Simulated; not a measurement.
# Ra_i (8-fold void) (+1) in a 48-atom cell of RaF2 (Fm-3m)

Wanted: the geometry of Ra_i (8-fold void) at charge +1 in RaF2 (Fm-3m), and the states that it brings. We take a cell of 48 host atoms with 1 Ra put in.

Main program and level: unnamed code; plane-wave PAW DFT, PBEsol; relaxation and single points of a defect supercell at fixed charge in a uniform background.

In doubt: warnings of the run leave room for a lower electronic state, so energies may not be the lowest and differences between runs may mislead.

## (1) The structure

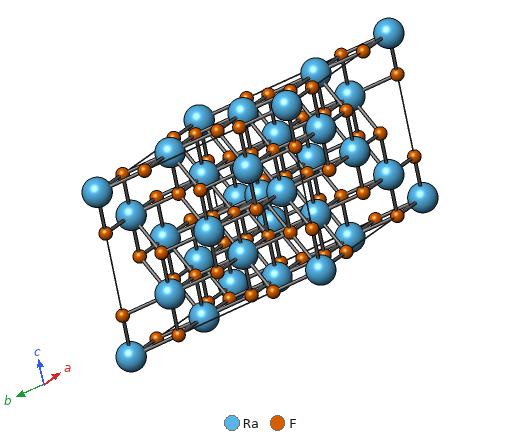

The starting structure, seen from a free direction (radium blue, fluorine orange). Some periodic images of atoms are drawn too.

The cell holds 49 atoms: 17 Ra and 32 F. Cell: a = 10.965 Å, b = 10.965 Å, c = 10.965 Å, α = 109.5°, β = 109.5°, γ = 109.5°. It derives from RaF2 (space group Fm-3m). Nearest the centre at fractional (0.500, 0.500, 0.500): Ra49 at 0.00 Å, F27 at 2.74 Å, F31 at 2.74 Å, F48 at 2.74 Å, F22 at 2.74 Å, F28 at 2.74 Å, F43 at 2.74 Å, F42 at 2.74 Å. The cell carries charge +1.

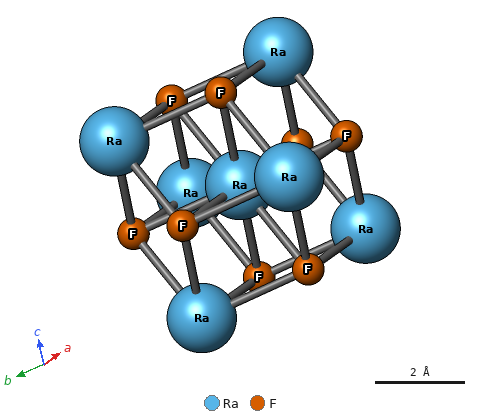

The atoms within 5 Å of the centre.

Screening for the image-charge correction: ε∞ = 2.45, ε0 = 8.44, from a response run on this crystal (DFPT, PBEsol) at that run's own cell.

The cell's shortest repeat is 11.0 Å.

The total moment is held at 1 μB.

## (2) Geometry, PBEsol

Random displacements of about 0.08 Å break the site symmetry at the start, so that the relaxation can reach a distorted minimum if there is one. Forces are taken at one point at (¼, ¼, ¼). The cell holds 1 electron fewer than the neutral one, with a uniform background that keeps it neutral on the whole. The electron count is odd, so at least one spin is unpaired; this run locks the moment at 1 μB.

qp1_M1.relax/input.yaml reads:

```yaml
crystal:
  lattice:
    - [-6.33056001, 6.33056001, 6.33056001]
    - [6.33056001, -6.33056001, 6.33056001]
    - [6.33056001, 6.33056001, -6.33056001]
  atoms:
    - { symbol: Ra, position: [0.0, 0.0, 0.0] }
    - { symbol: Ra, position: [0.0, 0.25, 0.75] }
    - { symbol: Ra, position: [0.0, 0.5, 0.5] }
    - { symbol: Ra, position: [0.0, 0.75, 0.25] }
    - { symbol: Ra, position: [0.25, 0.0, 0.75] }
    - { symbol: Ra, position: [0.25, 0.25, 0.5] }
    - { symbol: Ra, position: [0.25, 0.5, 0.25] }
    - { symbol: Ra, position: [0.25, 0.75, 0.0] }
    - { symbol: Ra, position: [0.5, 0.0, 0.5] }
    - { symbol: Ra, position: [0.5, 0.25, 0.25] }
    - { symbol: Ra, position: [0.5, 0.5, 0.0] }
    - { symbol: Ra, position: [0.5, 0.75, 0.75] }
    - { symbol: Ra, position: [0.75, 0.0, 0.25] }
    - { symbol: Ra, position: [0.75, 0.25, 0.0] }
    - { symbol: Ra, position: [0.75, 0.5, 0.75] }
    - { symbol: Ra, position: [0.75, 0.75, 0.5] }
    - { symbol: F, position: [0.0, 0.0, 0.75] }
    - { symbol: F, position: [0.0, 0.25, 0.5] }
    - { symbol: F, position: [0.0, 0.5, 0.25] }
    - { symbol: F, position: [0.0, 0.75, 0.0] }
    - { symbol: F, position: [0.25, 0.0, 0.5] }
    - { symbol: F, position: [0.25, 0.25, 0.25] }
    - { symbol: F, position: [0.25, 0.5, 0.0] }
    - { symbol: F, position: [0.25, 0.75, 0.75] }
    - { symbol: F, position: [0.5, 0.0, 0.25] }
    - { symbol: F, position: [0.5, 0.25, 0.0] }
    - { symbol: F, position: [0.5, 0.5, 0.75] }
    - { symbol: F, position: [0.5, 0.75, 0.5] }
    - { symbol: F, position: [0.75, 0.0, 0.0] }
    - { symbol: F, position: [0.75, 0.25, 0.75] }
    - { symbol: F, position: [0.75, 0.5, 0.5] }
    - { symbol: F, position: [0.75, 0.75, 0.25] }
    - { symbol: F, position: [0.0, 0.0, 0.25] }
    - { symbol: F, position: [0.0, 0.25, 0.0] }
    - { symbol: F, position: [0.0, 0.5, 0.75] }
    - { symbol: F, position: [0.0, 0.75, 0.5] }
    - { symbol: F, position: [0.25, 0.0, 0.0] }
    - { symbol: F, position: [0.25, 0.25, 0.75] }
    - { symbol: F, position: [0.25, 0.5, 0.5] }
    - { symbol: F, position: [0.25, 0.75, 0.25] }
    - { symbol: F, position: [0.5, 0.0, 0.75] }
    - { symbol: F, position: [0.5, 0.25, 0.5] }
    - { symbol: F, position: [0.5, 0.5, 0.25] }
    - { symbol: F, position: [0.5, 0.75, 0.0] }
    - { symbol: F, position: [0.75, 0.0, 0.5] }
    - { symbol: F, position: [0.75, 0.25, 0.25] }
    - { symbol: F, position: [0.75, 0.5, 0.0] }
    - { symbol: F, position: [0.75, 0.75, 0.75] }
    - { symbol: Ra, position: [0.5, 0.5, 0.5] }
  host:
    repeats: [1, 1, 1]
    atoms:
      - { symbol: Ra, position: [0.0, 0.0, 0.0] }
      - { symbol: Ra, position: [0.0, 0.25, 0.75] }
      # ... 46 more atoms of the perfect host
total_charge: 1
basis:
  ecutwfc: 420
  xc_grid: 2
hamiltonian:
  xc: pbesol
kpoints:
  mp_grid: { grid: [1, 1, 1], shift: [0.25, 0.25, 0.25] }
magnetization:
  spin_polarized: true
  initial_magnetization: 1
  spin_locking: { lock_magnetization: hard }
scf:
  occupations: { method: fixed }
  max_iter: 60
output:
  forces: true
  charged_corrections:
    epsilon: 2.45
    static_epsilon: 8.44
    defect_position: [0.5, 0.5, 0.5]
relax:
  f_tol: 0.02
  max_steps: 80
  random_displacement: { amplitude: 0.08, seed: 6700 }
checkpoint:
  write: "../qp1_M1.relax.run"
  compress: false
  write_wavefunctions: true
  write_every: 100000
```

On the command line:

```console
> dft run input.yaml --threads 4 --pin off --max-ram 7536MiB --backend cpu --events-out ev --progress --plain --runs-dir out
```

Numbers of over 12 decimals in the logs are rounded to 6 here.

The program printed:

```text
[... repeated set-up lines and file paths are left out, and long positions are rounded to six places ...]
Warning: basis.ecutwfc = 420 eV is below the records' recommended 540 eV, and the density's cutoff is lower with it unless basis.ecutrho_ratio is high enough to keep the records' density cutoff: compare with a run at a higher cutoff
Engine: dft, aarch64-unknown-linux-gnu
Pseudopotentials: kind: paw
Pseudopotential: Ra, paw, valence charge 20, recommended cutoff 540 eV (normal), Ra.paw
Pseudopotential: F, paw, valence charge 7, recommended cutoff 420 eV (normal), F.paw
Functional definition: PBEsol
  exchange = pbesol_x
  correlation = pbesol_c
Crystal: 49 atoms, lattice volume = 1014.814 Å³
Basis set: ecut = 420 eV, 19861 PW (Γ), exchange–correlation on 180×180×180 points (8 copies of the dense FFT grid, shifted against one another)
Bands: 339, of which v1, the nominal top of the filled ones, is band 282 counted from 1 (281 counted from 0)
Symmetry: 1 space group operations
k-points: 1
Non-local potential: Ra, projectors of the file, l = 0: 3, l = 1: 3, l = 2: 3, l = 3: 3
Non-local potential: F, projectors of the file, l = 0: 2, l = 1: 2, l = 2: 1
PAW form: soft (Blöchl's): semilocal exchange-correlation on the pseudo side does not see the compensation charge
PAW frozen core: Ra, regenerated for the run's functional, and the local potential with it (the file was generated under x = pbe(κ = 0.804, μ = 0.219515), c = pbe(β = 0.066725))
PAW frozen core: F, regenerated for the run's functional, and the local potential with it (the file was generated under x = pbe(κ = 0.804, μ = 0.219515), c = pbe(β = 0.066725))
PAW one-centre angular grid: Ra, 590 points (default); XC on 64 Gauss nodes
PAW one-centre angular grid: F, 110 points (default); XC on 64 Gauss nodes
Initial density: superposition of atomic densities (chi_scale 0.1, normalization cell, long waves kept (reshape's long-wave potential 0.52 eV rms))
Starting moments: Σ|m| = 1 μB on 49 of 49 sites
Initial wavefunctions: pseudopotential atomic-orbital guess
Functional: x = pbesol(κ = 0.804, μ = 0.123457), c = pbesol(β = 0.046)
SCF iter   1: F=—  HF=-284040.213827 eV  |F-HF|=—  |Δ(HF+E_count)|=         —  Δρ=1.63e-1 (↑1.63e-1 ↓1.60e-1)  dr2=1.97e3  dr2_m=3.00e-1  M=1.000 μB ∫|m|=1.546 μB  β_m=0.30  ethr=3.10e-3  ⟨swp⟩=12.0  Hψ=4739  notcnv=0  defer=105
preconditioner: auto → Resta (q_TF=auto, 2.473 Å⁻¹)  ε∞=4.2  [insulator: Δε(μ)=0.021 eV  Ē_g=12.333 eV  n_scr=248 (ndim 8)  ℏωp=21.9 eV  f_vac=0.037  ε∞_Penn≈4.2]
spin=Collinear: Resta preconditioning applied to the charge; magnetization (m = ρ↑ − ρ↓) channel mixes plain (no charge-response kernel on spin).
SCF iter   2: F=—  HF=-283893.952553 eV  |F-HF|=—  |Δ(HF+E_count)|=    1.46e2  Δρ=3.89e-2 (↑3.89e-2 ↓3.86e-2)  dr2=8.37e1  dr2_m=4.27e-2  M=1.000 μB ∫|m|=1.024 μB  β_m=0.29  ethr=3.10e-3  ⟨swp⟩=8.5  Hψ=1523  notcnv=0  defer=110
SCF iter   3: F=—  HF=-283877.743644 eV  |F-HF|=—  |Δ(HF+E_count)|=    1.62e1  Δρ=2.25e-2 (↑2.25e-2 ↓2.25e-2)  dr2=4.03e1  dr2_m=2.17e-2  M=1.000 μB ∫|m|=1.019 μB  β_m=0.59  ethr=3.10e-3  ⟨swp⟩=4.5  Hψ=1176  notcnv=0  defer=108
SCF iter   4: F=—  HF=-283863.068685 eV  |F-HF|=—  |Δ(HF+E_count)|=    1.47e1  Δρ=9.19e-3 (↑9.19e-3 ↓7.78e-3)  dr2=4.53e0  dr2_m=6.01e-2  M=1.000 μB ∫|m|=1.069 μB  β_m=0.61  ethr=3.10e-3  ⟨swp⟩=6.0  Hψ=1366  notcnv=0  defer=107
SCF iter   5: F=—  HF=-283862.182173 eV  |F-HF|=—  |Δ(HF+E_count)|=   8.87e-1  Δρ=4.82e-3 (↑4.82e-3 ↓4.00e-3)  dr2=1.27e0  dr2_m=1.10e-2  M=1.000 μB ∫|m|=1.092 μB  β_m=0.80  ethr=8.04e-4  ⟨swp⟩=5.5  Hψ=1190  notcnv=0  defer=111
SCF iter   6: F=—  HF=-283862.219888 eV  |F-HF|=—  |Δ(HF+E_count)|=   3.77e-2  Δρ=2.44e-3 (↑2.44e-3 ↓2.43e-3)  dr2=3.07e-1  dr2_m=1.06e-3  M=1.000 μB ∫|m|=1.099 μB  β_m=0.75  ethr=2.25e-4  ⟨swp⟩=5.0  Hψ=1165  notcnv=0  defer=111
SCF iter   7: F=—  HF=-283862.227289 eV  |F-HF|=—  |Δ(HF+E_count)|=   7.40e-3  Δρ=1.13e-3 (↑1.13e-3 ↓1.12e-3)  dr2=9.25e-2  dr2_m=3.86e-4  M=1.000 μB ∫|m|=1.099 μB  β_m=0.78  ethr=5.46e-5  ⟨swp⟩=4.0  Hψ=950  notcnv=0  defer=111
SCF iter   8: F=—  HF=-283862.245402 eV  |F-HF|=—  |Δ(HF+E_count)|=   1.81e-2  Δρ=6.09e-4 (↑6.09e-4 ↓5.64e-4)  dr2=2.33e-2  dr2_m=1.37e-4  M=1.000 μB ∫|m|=1.097 μB  β_m=0.79  ethr=1.64e-5  ⟨swp⟩=5.0  Hψ=1159  notcnv=0  defer=111
SCF iter   9: F=—  HF=-283862.247057 eV  |F-HF|=—  |Δ(HF+E_count)|=   1.65e-3  Δρ=2.23e-4 (↑2.23e-4 ↓1.87e-4)  dr2=5.16e-3  dr2_m=3.67e-5  M=1.000 μB ∫|m|=1.096 μB  β_m=0.89  ethr=4.13e-6  ⟨swp⟩=3.5  Hψ=934  notcnv=0  defer=111
SCF iter  10: F=—  HF=-283862.246046 eV  |F-HF|=—  |Δ(HF+E_count)|=   1.01e-3  Δρ=1.42e-4 (↑1.42e-4 ↓1.33e-4)  dr2=5.56e-4  dr2_m=6.67e-6  M=1.000 μB ∫|m|=1.095 μB  β_m=0.77  ethr=9.17e-7  ⟨swp⟩=4.5  Hψ=1086  notcnv=0  defer=111
SCF iter  11: F=—  HF=-283862.245937 eV  |F-HF|=—  |Δ(HF+E_count)|=   1.10e-4  Δρ=6.77e-5 (↑6.77e-5 ↓4.55e-5)  dr2=1.07e-4  dr2_m=7.65e-6  M=1.000 μB ∫|m|=1.095 μB  β_m=0.82  ethr=9.88e-8  ⟨swp⟩=2.5  Hψ=938  notcnv=0  defer=111
SCF iter  12: F=—  HF=-283862.245977 eV  |F-HF|=—  |Δ(HF+E_count)|=   3.99e-5  Δρ=3.00e-5 (↑3.00e-5 ↓2.38e-5)  dr2=2.95e-5  dr2_m=7.55e-7  M=1.000 μB ∫|m|=1.095 μB  β_m=0.91  ethr=1.90e-8  ⟨swp⟩=2.0  Hψ=974  notcnv=0  defer=111
SCF iter  13: F=—  HF=-283862.246009 eV  |F-HF|=—  |Δ(HF+E_count)|=   3.26e-5  Δρ=2.23e-5 (↑2.23e-5 ↓1.32e-5)  dr2=1.15e-5  dr2_m=8.17e-7  M=1.000 μB ∫|m|=1.096 μB  β_m=0.85  ethr=1.78e-9  ⟨swp⟩=6.0  Hψ=2111  notcnv=0
SCF iter  14: F=—  HF=-283862.246012 eV  |F-HF|=—  |Δ(HF+E_count)|=   2.50e-6  Δρ=1.11e-5 (↑1.11e-5 ↓6.01e-6)  dr2=3.54e-6  dr2_m=2.14e-7  M=1.000 μB ∫|m|=1.096 μB  β_m=0.92  ethr=1.78e-9  ⟨swp⟩=4.5  Hψ=1815  notcnv=0
SCF iter  15: F=-283862.246014 eV  HF=-283862.246014 eV  |F-HF|=3.54e-8  |Δ(HF+E_count)|=   2.28e-6  Δρ=7.58e-6 (↑7.58e-6 ↓7.02e-6)  dr2=1.94e-6  dr2_m=8.24e-9  M=1.000 μB ∫|m|=1.096 μB  ethr=6.29e-10  ⟨swp⟩=4.5  Hψ=1817  notcnv=0
SCF 1 converged in 15 iterations: F = -283862.246014 eV  dr2 = 1.94e-6
  greatest PAW one-centre occupation: 0.995 electrons in one spin orbital (limit 2), on the Ra atom at site 48 (counted from 0), in its partial waves of l = 2
relax step   1: F+E_penalty+E_count = -283862.24601399 eV  Δ(F+E_penalty+E_count) = +0.000e0 eV  max|allowed force component| = 3.734e0 eV/Å  Δτ_max = 0.0000 Å  (15 SCF iters, dr2 threshold 1.00e-5 eV, accepted)
[... the SCF cycles and remarks between the steps are left out from here to the last step ...]
relax step   2: F+E_penalty+E_count = -283864.39669706 eV  Δ(F+E_penalty+E_count) = -2.151e0 eV  max|allowed force component| = 1.111e0 eV/Å  Δτ_max = 0.1950 Å  (45 SCF iters, dr2 threshold 1.00e-4 eV, accepted)
relax step   3: F+E_penalty+E_count = -283865.02878892 eV  Δ(F+E_penalty+E_count) = -6.321e-1 eV  max|allowed force component| = 2.604e-1 eV/Å  Δτ_max = 0.1612 Å  (10 SCF iters, dr2 threshold 7.71e-5 eV, accepted)
relax step   4: F+E_penalty+E_count = -283865.20499160 eV  Δ(F+E_penalty+E_count) = -1.762e-1 eV  max|allowed force component| = 3.170e-1 eV/Å  Δτ_max = 0.2000 Å  (8 SCF iters, dr2 threshold 4.24e-6 eV, accepted)
relax step   5: F+E_penalty+E_count = -283865.27529548 eV  Δ(F+E_penalty+E_count) = -7.030e-2 eV  max|allowed force component| = 1.980e-1 eV/Å  Δτ_max = 0.0880 Å  (9 SCF iters, dr2 threshold 6.28e-6 eV, accepted)
relax step   6: F+E_penalty+E_count = -283865.29751538 eV  Δ(F+E_penalty+E_count) = -2.222e-2 eV  max|allowed force component| = 6.497e-2 eV/Å  Δτ_max = 0.0244 Å  (6 SCF iters, dr2 threshold 1.53e-5 eV, accepted)
relax step   7: F+E_penalty+E_count = -283865.30045887 eV  Δ(F+E_penalty+E_count) = -2.943e-3 eV  max|allowed force component| = 6.113e-2 eV/Å  Δτ_max = 0.0106 Å  (6 SCF iters, dr2 threshold 4.54e-7 eV, accepted)
relax step   8: F+E_penalty+E_count = -283865.30174628 eV  Δ(F+E_penalty+E_count) = -1.287e-3 eV  max|allowed force component| = 1.731e-2 eV/Å  Δτ_max = 0.0099 Å  (6 SCF iters, dr2 threshold 4.02e-7 eV, accepted)
iter 1 solved again at ethr=1.07e-11 eV; its pass at ethr=3.10e-3 eV (dr2=6.05e-8 eV) is discarded
SCF iter   1: F=—  HF=-283865.301746 eV  |F-HF|=—  |Δ(HF+E_count)|=         —  Δρ=1.58e-6 (↑1.53e-6 ↓1.58e-6)  dr2=6.05e-8  dr2_m=9.24e-10  M=1.000 μB ∫|m|=1.023 μB  β_m=0.30  ethr=1.07e-11  ⟨swp⟩=1.0  Hψ=1766  notcnv=0  defer=97
SCF iter   2: F=-283865.301746 eV  HF=-283865.301746 eV  |F-HF|=5.01e-7  |Δ(HF+E_count)|=   2.81e-7  Δρ=1.17e-6 (↑1.14e-6 ↓1.17e-6)  dr2=3.80e-8  dr2_m=5.28e-10  M=1.000 μB ∫|m|=1.023 μB  ethr=1.07e-11  ⟨swp⟩=2.0  Hψ=1249  notcnv=0
SCF 9 converged in 2 iterations: F = -283865.301746 eV  dr2 = 3.80e-8
relax step   9: F+E_penalty+E_count = -283865.30174628 eV  Δ(F+E_penalty+E_count) = -4.889e-9 eV  max|allowed force component| = 1.730e-2 eV/Å  Δτ_max = 0.0000 Å  (2 SCF iters, accepted)
NSCF: frozen V_eff on 1 k-points
the band table was solved once a step of the walk had ended and its energy, with any forces and stress, was formed, with the checks that follow a solve (2787 applications of the Hamiltonian). They found nothing against the state; [...]
SCF converged after 2 iterations
Magnetization: 1.0000 μB (282.0000 up, 281.0000 down)
Absolute magnetization: 1.0234 μB (∫|ρ↑−ρ↓|, with the PAW one-centre terms)
Spin contamination: 0.0008 ħ² per cell (⟨S²⟩ above its minimum at these occupations)
Per-site moments (μB) at R_I (Å): [(0.000187589, 1.129228), (0.000149525, 1.120174), (0.012987, 1.121455), [... 46 left out ...]
Free energy (F): -283865.301746 eV
Harris-Foulkes:  -283865.301746 eV  (|F-HF|=5.01e-7)
Internal energy: -283865.301746 eV  (E = F + TS)
E sigma→0 (E₀):  -283865.301746 eV
Fermi energy:    12.030503 (↑ 12.030503, ↓ 5.469773) eV
--- Per-component energies (eV) ---
  E_band       = -9731.648222
  E_kinetic    = 12172.884847
  E_local      = -67383.648426  (includes V_loc(G=0)·N_el)
  E_nonlocal   = 10665.017555
  E_hartree    = 25353.933555
  E_xc         = -12646.783128
  E_vxc        = -6615.542171  (∫ρ·V_xc dr)
  E_paw        = -197611.380149  (= ΣΔE_a)
  E_vpaw       = -9279.430491  (= ΣTr[D̂ρ^β])
  E_aug_tail   = 1.206521  (compensation charges beyond the density's cutoff)
  E_ewald      = -54421.600332
  E_core_change = 5.067810  (= ΣΔE_core)
  E_smearing   = -0.000000  (= −TS)
  E_closure    = 0.000000  (closes the sum)
  E_deformation_potential = 16.735940  (in the stress; not in F)
  Σ components = -283865.301746   (vs F -283865.301746, Δ=0.00e0)
--- Forces (eV/Å), atoms counted from 1 ---
  atom   1  Ra    -0.00109631     0.00103334    -0.00018402
  atom   2  Ra     0.00169017     0.00043103     0.00208435
  [... 13 atoms left out ...]
  atom  16  Ra     0.00998724    -0.00599030     0.00360132
  [... 5 atoms left out ...]
  atom  22  F      0.00327690    -0.00225606    -0.00147639
  [... 4 atoms left out ...]
  atom  27  F      0.00043440    -0.00022705    -0.00123568
  atom  28  F      0.00443245    -0.00382035    -0.00155370
  [... 2 atoms left out ...]
  atom  31  F     -0.00006653     0.00019152    -0.00059075
  [... 7 atoms left out ...]
  atom  39  F      0.00497279    -0.00329072     0.00134514
  [... 2 atoms left out ...]
  atom  42  F     -0.00237921     0.00091666    -0.00120440
  atom  43  F      0.00235219    -0.00163080     0.00137029
  [... 4 atoms left out ...]
  atom  48  F     -0.00008506    -0.00188505     0.00055489
  atom  49  Ra    -0.00913826     0.01683490     0.00244590
  max |Σ_I F_I| component: 9.82e-5 eV/Å
--- Charged-cell corrections in eV (Makov–Payne, q = +1.000 e, ε = 8.440) ---
  F (periodic)     = -283865.301746  (uncorrected; the corrections below are reported, never added to it)
  E_corr1          = +0.245198  (monopole, q²α_M/2εL)
  F Makov-Payne    = -283865.056548  (F + E_corr1; no measured alignment; for a localised charge, not one spread in a band: unchecked)
  no potential alignment in this run, which stands beside a crystal: run the host's input off dft write-host-input, and read the two finished runs by dft place-levels (neither reads a slab, a wire or a sheet, whose cell leaves a vacuum)
--- Band table (eV) ---
  k-point 0 ↑: bands = ["-53.5718", "-53.5635", "-53.5597", "-53.5552", [... 331 left out ...] "16.0311", "16.0711", "16.0768", "16.1140"]
  k-point 0 ↓: bands = ["-53.5715", "-53.5625", "-53.5592", "-53.5551", [... 331 left out ...] "16.0731", "16.0944", "16.1165", "16.1725"]
--- Relaxed structure (9 steps of the walk, 9 accepted, 0 SCFs on fresh bases) ---
  F+E_penalty+E_count = -283865.30174628 eV   max|allowed force component| = 1.730e-2 eV/Å
  atoms:
    - { symbol: Ra, position: [6.351753154855752e-5, 0.000334, -0.000423] }
    - { symbol: Ra, position: [0.001402, 0.251492, 0.752125] }
    [... 13 atoms left out ...]
    - { symbol: Ra, position: [0.770790, 0.774926, 0.499569] }
    [... 5 atoms left out ...]
    - { symbol: F, position: [0.258943, 0.255372, 0.256523] }
    [... 4 atoms left out ...]
    - { symbol: F, position: [0.501753, 0.498598, 0.742508] }
    - { symbol: F, position: [0.513580, 0.742034, 0.499480] }
    [... 2 atoms left out ...]
    - { symbol: F, position: [0.744907, 0.498843, 0.499578] }
    [... 7 atoms left out ...]
    - { symbol: F, position: [0.258230, 0.486708, 0.499355] }
    [... 2 atoms left out ...]
    - { symbol: F, position: [0.501710, 0.255672, 0.499739] }
    - { symbol: F, position: [0.501930, 0.498474, 0.256519] }
    [... 4 atoms left out ...]
    - { symbol: F, position: [0.744834, 0.741527, 0.742532] }
    - { symbol: Ra, position: [0.503254, 0.497012, 0.499415] }
```

It took 8.1 min on 4 threads of Arm Neoverse V1, shared host; peak memory 4.6 GiB; 32 min of CPU time.

(Continued in part 2 of 2.)

[Logs are printed without paths, hosts, clocks, repeated set-up lines and the standing remarks that a program may print on its own settings, such as how far it seeks lower states.]

[Hosts, paths, dates, database ids (printed as entryN), source tags and the programs' standing remarks are cut or masked in the printed files.]

[A defect's name tells the site on which it was built; relaxed atoms can leave that site.]

[For some hosts the program warned that the k-mesh of the response run may be too coarse for force constants and the static dielectric constant; such warnings are not shown here.]
